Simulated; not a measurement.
**SiHCl₂O (charge −1): single-point calculation**

- system: SiHCl₂O, charge −1, SMILES [O-][SiH](Cl)Cl
- method: RKS B3LYP-D4/def2-TZVPPD

The geometry is a minimum found at another level. The geometry comes from this level: PBE0-D4/def2-TZVPD.

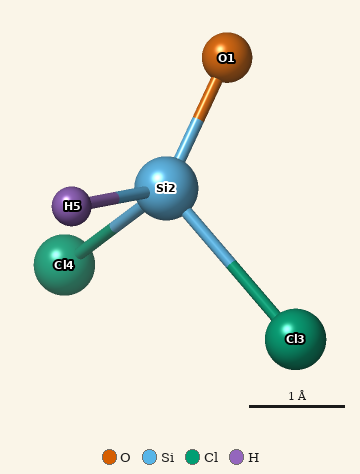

Fig. 1: The structure as given in the input (ball-and-stick view, seen at a tilt; atoms are numbered from 1 in the order of the input). Bond lengths as drawn: Cl–Si 2.13 Å, H–Si 1.49 Å and O–Si 1.54 Å.

## Results in brief

| quantity | value |
| --- | --- |
| outcome | converged |
| total energy | −34995.7524 eV |
| mean-field energy | −34995.4692 eV |
| dispersion energy | −0.2832 eV |
| SCF solution under orbital rotations | stable |
| hardware | 2 threads of Intel Xeon @ 2.80GHz, 23 GiB of memory available, shared host |
| wall time | 3.2 s (CPU time 6.1 s) |
| peak memory | 0.42 GiB |

## Input
```yaml
crystal:
  periodic: [false, false, false]
  atoms:
    - {symbol: O, position_ang: [-0.000326, -0.707992, 1.602848]}
    - {symbol: Si, position_ang: [0.120124, -0.112091, 0.192784]}
    - {symbol: Cl, position_ang: [-0.448520, 1.936549, 0.007137]}
    - {symbol: Cl, position_ang: [-1.110568, -1.016998, -1.297628]}
    - {symbol: H, position_ang: [1.439290, -0.099457, -0.505131]}
basis:
  gaussian: {orbitals: "def2-TZVPPD.json"}
total_charge: -1
hamiltonian: {xc: {name: B3LYP}, dispersion: d4}
```

Run as:
```bash
dft run in.yaml --threads 2 --pin off --events-out ev --progress --plain --max-ram 4352MiB
```

## Output
```
Functional definition: B3LYP
  name "B3LYP"
  cite "Stephens, Devlin, Chabalowski & Frisch, J. Phys. Chem. 98, 11623 (1994) doi:10.1021/j100096a001"
  cite "Becke, Phys. Rev. A 38, 3098 (1988) doi:10.1103/PhysRevA.38.3098"
  cite "Lee, Yang & Parr, Phys. Rev. B 37, 785 (1988) doi:10.1103/PhysRevB.37.785"
  cite "Vosko, Wilk & Nusair, Can. J. Phys. 58, 1200 (1980) doi:10.1139/p80-159"
  parameter a0 = 0.2
  parameter ax = 0.72
  parameter ac = 0.81
  exchange = (1 - a0 - ax)*slater_x + ax*b88_x + a0*exact_x
  correlation = (1 - ac)*vwn_rpa_c + ac*lyp_c
1226 factors; their error is unknown
mean field evaluation 1: about -34991.3264 eV, gradient 4.7e1 eV
mean field evaluation 2: about -34950.0211 eV, gradient 1.4e2 eV
mean field evaluation 4: about -34995.3128 eV, gradient 6.1e0 eV
mean field evaluation 8: about -34995.4689 eV, gradient 1.8e-1 eV
mean field evaluation 16: about -34995.4690 eV, gradient 1.9e-5 eV
mean field -34995.46897460 eV, -1286.0597640356 hartree, gradient 1.9e-5 eV, S^2 0.000000; 0 other end points of the search recorded, 0 dependent functions left out
reference -34995.46923756 eV, -1286.0597736994 hartree; 29, 29 occupied and 178, 178 virtual orbitals, 1226 factors
Total energy: -34995.75241817 eV, -1286.0701803949 hartree
```
